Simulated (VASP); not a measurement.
# The band structure of TiCo₃ by spin

TiCo₃, cubic, space group Pm3̄m (No. 221); a = 3.523 Å. Calculated in VASP with the PBEsol functional (8 × 8 × 8 k-points). The cell of 4 atoms carries a moment of 0.59 μB. Zero is the Fermi level, the same for both spins.

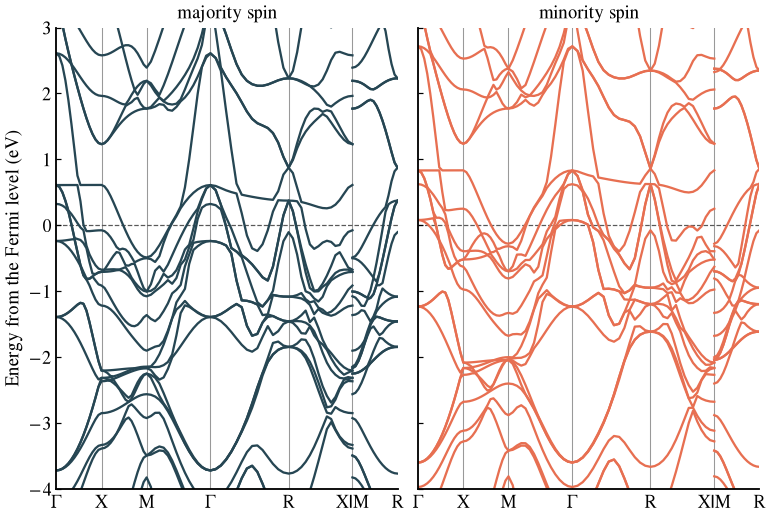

Five majority bands cross the Fermi level. Seven minority bands cross the Fermi level. The bands are those of this one magnetic state; whether another order of the moments lies lower isn't tested here.

The run (VASP, SCF and bands, PBEsol, spin-polarised, TiCo3, 4 atoms, k-mesh 8×8×8, cutoff 400 eV) took 1.8 min on 4 MPI ranks of AMD EPYC 7R43 (Zen 3), shared host.
